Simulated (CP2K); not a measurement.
# GFN2-xTB run of H2S (SMILES S)

Aim: the energy change on altering one bond length of H2S at GFN2-xTB, from 2 runs. 

The results are computed with CP2K 2026.2.

5 further runs of the same task are left out: 4 that didn't finish, 1 set aside as unsound or not needed.

**What is known from experiment.**

For the gas, Raman spectroscopy puts the symmetric stretch ν₁ at 2602 cm⁻¹ at room temperature, in a natural fluid inclusion that also holds CH₄, CO₂ and N₂ [3]. Infrared absorption of H₂S diluted in SF₆ has its characteristic peak at 2625 cm⁻¹ [2]. The first is assigned to ν₁ but lies roughly 10 cm⁻¹ below the value of the isolated molecule, as expected for a dense gas mixture. The second is a maximum within the rotational structure, not a band origin, and does not separate the symmetric from the antisymmetric stretch.

In ice at 10 K, H₂S formed from SO₂ and H atoms absorbs at 2559 cm⁻¹ [1]. A small band at 1860 cm⁻¹ in the deuterium experiment is assigned to the D–S stretch of solid D₂S [1]. Both belong to molecules with neighbours, which lower the stretching frequency, so the gas values suit a free-molecule calculation better. Harmonic S–H frequencies should be expected roughly 4% above the measured fundamentals.

Photofragment excitation of jet-cooled H₂S in argon gives a single rovibronic line, 0₀₀–1₁₀ (upper–lower), at 71877.7 cm⁻¹, and a feature dominated by 1₁₀–0₀₀ at 71916.5 cm⁻¹ [4]. The rotationless band origin lies between them. These lines test energy differences between specific levels, not a vertical excitation energy.

Sources

[1] "Chemical pathways of SO2 with hydrogen atoms on interstellar ice analogues" (2024, arXiv:2411.09129)
[2] "Electrochemical and Infrared Absorption Spectroscopy Detection of SF6 Decomposition Products" (2017, doi:10.3390/s17112627)
[3] "Phase transitions in natural C-O-H-N-S fluid inclusions - implications for gas mixtures and the behavior of solid H2S at low temperatures" (2021, doi:10.1038/s41467-021-27269-6)
[4] "Rotational and nuclear-spin level dependent photodissociation dynamics of H2S" (2021, doi:10.1038/s41467-021-24782-6)

The runs below aren't set against these values.

## (1) The structure to begin with

H2S has 3 atoms, charge 0, and is taken as a singlet. As SMILES, `S`. Geometry: relaxed at PBE0-D4/def2-TZVP.

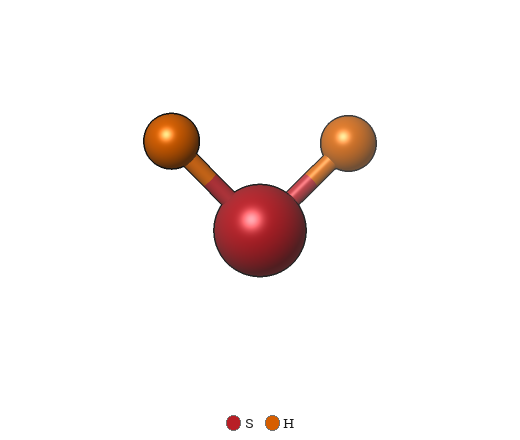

The structure, seen from a chosen angle (sulfur red, hydrogen orange).

## (2) A single-point energy at GFN2-xTB

molecule.xyz reads:

```xyz
3

S      0.495500    -0.280600     0.243900
H      0.097900     0.997700     0.162400
H     -0.593400    -0.717100    -0.406300
```

gas.inp reads:

```
&GLOBAL
    PROJECT_NAME gas
    RUN_TYPE ENERGY
    PRINT_LEVEL MEDIUM
&END GLOBAL

&FORCE_EVAL
    METHOD QUICKSTEP
    &DFT
        CHARGE 0
        MULTIPLICITY 1
        &QS
            METHOD XTB
            EPS_DEFAULT 1.0E-10
            &XTB
                GFN_TYPE TBLITE
                &TBLITE
                    METHOD GFN2
                &END TBLITE
                CHECK_ATOMIC_CHARGES F
            &END XTB
        &END QS
        &POISSON
            PERIODIC NONE
            POISSON_SOLVER ANALYTIC
        &END POISSON
        &SCF
            SCF_GUESS ATOMIC
            EPS_SCF 1.0E-07
            MAX_SCF 150
            ADDED_MOS 2
            &DIAGONALIZATION
                ALGORITHM STANDARD
            &END DIAGONALIZATION
            &MIXING
                METHOD DIRECT_P_MIXING
                ALPHA 0.4
            &END MIXING
        &END SCF
        &PRINT
            &MOMENTS
                PERIODIC F
                REFERENCE COM
                MAX_MOMENT 1
            &END MOMENTS
            &MO ON
                ENERGIES T
                OCCUPATION_NUMBERS T
                NDIGITS 6
                &EACH
                    QS_SCF 0
                &END EACH
                ADD_LAST NUMERIC
            &END MO
            &HIRSHFELD OFF
            &END HIRSHFELD
        &END PRINT
    &END DFT
    &SUBSYS
        &CELL
            ABC [angstrom] 11.1 11.7 10.7
            PERIODIC NONE
        &END CELL
        &TOPOLOGY
            COORD_FILE_NAME molecule.xyz
            COORD_FILE_FORMAT XYZ
            &CENTER_COORDINATES
            &END CENTER_COORDINATES
        &END TOPOLOGY
    &END SUBSYS
&END FORCE_EVAL
```

On the command line:

```console
$ OMP_NUM_THREADS=1 cp2k.psmp -i gas.inp > gas.out 2>&1
```

What it wrote:

```text
CP2K| version string:                                       CP2K version 2026.2
[...]
 GLOBAL| Method name                                                        CP2K
[...]
 GLOBAL| Run type                                                         ENERGY
[...]
                             - Atoms:                                          3
[...]
                             - Spherical basis functions:                     11
[...]
 Number of electrons:                                                          8
[...]
  *** SCF run converged in    10 steps ***
[...]
  Fermi energy:                                                -0.23697582337764
[...]
 TB_DIPOLE| Moment [Debye]         -1.21984111       0.69089003      -0.60043184
 TB_DIPOLE| Derivative [a.u.]       0.00000000       0.00000000       0.00000000
[...]
 ENERGY| Total FORCE_EVAL ( QS ) energy [hartree]             -4.256116936894751
[...]
```

It took 0.28 s on 1 thread of Arm Neoverse V1, shared host.

## (3) The distorted shape, same level

molecule.xyz reads:

```xyz
3

S      0.822132    -0.149665     0.438938
H      0.424532     1.128635     0.357438
H     -0.593400    -0.717100    -0.406300
```

mol.inp reads:

```
&GLOBAL
 PROJECT mol
 RUN_TYPE ENERGY
 PRINT_LEVEL MEDIUM
&END GLOBAL
&FORCE_EVAL
 METHOD Quickstep
 &DFT
  &QS
   METHOD XTB
   EPS_DEFAULT 1.0E-10
   &XTB
    GFN_TYPE TBLITE
    &TBLITE
     METHOD GFN2
    &END TBLITE
    CHECK_ATOMIC_CHARGES F
   &END XTB
  &END QS
  &POISSON
   PERIODIC NONE
   POISSON_SOLVER ANALYTIC
  &END POISSON
  &SCF
   SCF_GUESS ATOMIC
   EPS_SCF 1.0E-07
   MAX_SCF 150
   ADDED_MOS 2
   &DIAGONALIZATION
    ALGORITHM STANDARD
   &END DIAGONALIZATION
   &MIXING
    METHOD DIRECT_P_MIXING
    ALPHA 0.4
   &END MIXING
  &END SCF
  &PRINT
   &MOMENTS
    PERIODIC F
    REFERENCE COM
    MAX_MOMENT 1
   &END MOMENTS
   &MO ON
    ENERGIES T
    OCCUPATION_NUMBERS T
    NDIGITS 6
    &EACH
     QS_SCF 0
    &END EACH
    ADD_LAST NUMERIC
   &END MO
   &HIRSHFELD OFF
   &END HIRSHFELD
  &END PRINT
 &END DFT
 &SUBSYS
  &CELL
   ABC 11.4 11.8 10.8
   PERIODIC NONE
  &END CELL
  &TOPOLOGY
   COORD_FILE_NAME molecule.xyz
   COORD_FILE_FORMAT XYZ
   &CENTER_COORDINATES
   &END CENTER_COORDINATES
  &END TOPOLOGY
 &END SUBSYS
&END FORCE_EVAL
```

On the command line:

```console
$ OMP_NUM_THREADS=1 cp2k.psmp -i mol.inp > mol.out 2>&1
```

What it wrote:

```text
CP2K| version string:                                       CP2K version 2026.2
[...]
 GLOBAL| Method name                                                        CP2K
[...]
 GLOBAL| Run type                                                         ENERGY
[...]
                             - Atoms:                                          3
[...]
                             - Spherical basis functions:                     11
[...]
 Number of electrons:                                                          8
[...]
  *** SCF run converged in    12 steps ***
[...]
  Fermi energy:                                                -0.31223227705759
[...]
 TB_DIPOLE| Moment [Debye]         -0.95144483       0.79565087      -0.44047517
 TB_DIPOLE| Derivative [a.u.]       0.00000000       0.00000000       0.00000000
[...]
 ENERGY| Total FORCE_EVAL ( QS ) energy [hartree]             -4.221624129887020
[...]
```

Run time: 0.28 s. Hardware: 1 thread of Arm Neoverse V1, shared host.

## (4) Outcome

Level: GFN2-xTB.

| quantity | value |
| --- | --- |
| first shape: total energy | -4.25612 Eh |
| first shape: dipole moment (from atomic charges alone) | 1.53 D |
| first shape: HOMO energy | -10.66 eV |
| first shape: LUMO energy | -5.53 eV |
| first shape: HOMO–LUMO gap | 5.13 eV |
| distorted shape: total energy | -4.22162 Eh |
| distorted shape: dipole moment (from atomic charges alone) | 1.32 D |
| distorted shape: HOMO energy | -10.55 eV |
| distorted shape: LUMO energy | -7.58 eV |
| distorted shape: HOMO–LUMO gap | 2.97 eV |
| energy change with the S1–H3 bond stretched from 1.341 to 1.744 Å | 0.939 eV |

With the S1–H3 bond stretched from 1.341 to 1.744 Å the energy rises by 0.94 eV (21.6 kcal/mol). The first shape isn't relaxed at this level, so the change isn't measured from a minimum. The dipole (first shape) comes from point charges on the atoms alone, without atomic dipoles, so it is partial. The dipole (distorted shape) comes from point charges on the atoms alone, without atomic dipoles, so it is partial.
